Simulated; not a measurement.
# How CH₂ClF absorbs light

CH₂ClF in the monoclinic space group P2₁, with a = 5.021 Å, b = 4.148 Å, c = 6.768 Å and β = 108.2°. The program computed the response with PBEsol, from independent transitions between the bands, on a mesh of 6 × 6 × 4 k-points, with Gaussian lines of 0.17 eV full width. The curve follows from the dielectric function for the field along y.

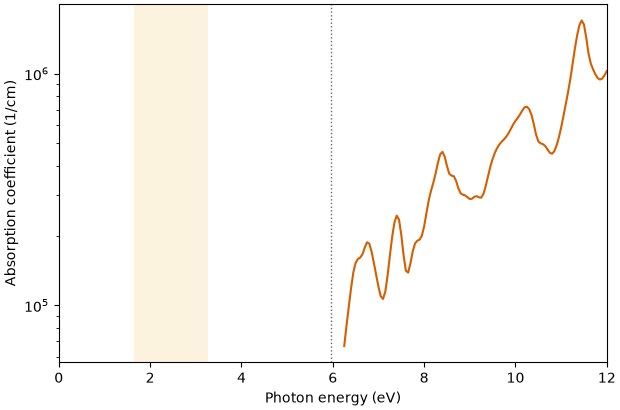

The dotted line marks the smallest vertical gap on the mesh, 5.96 eV. The absorption curve is drawn from 6.2 eV on, since nearer the gap the width of the lines shapes it. At 7.0 eV the coefficient is 120000 per cm, so the intensity falls to 1/e within 83.2 nm. Visible light is shaded. All of it lies below the calculated gap, so a perfect crystal would be colourless at this level.

Weak waves in the curves can still stem from the k-mesh. The attraction between electron and hole is left out; with a gap this wide it binds excitons that shape the first part of a measured spectrum. Local fields are left out too. Since PBEsol tends to underestimate gaps, a measured spectrum probably starts at higher energy, and what the run absorbs below the true gap is an error of the functional.

Measured cost: 81 s on 4 threads of Intel Xeon at 2.50GHz (Skylake/Cascade Lake), shared host (SCF and optical response, PBEsol, H2CClF, 10 atoms, k-mesh 5×6×4, cutoff 420 eV, dense mesh 6×6×4).
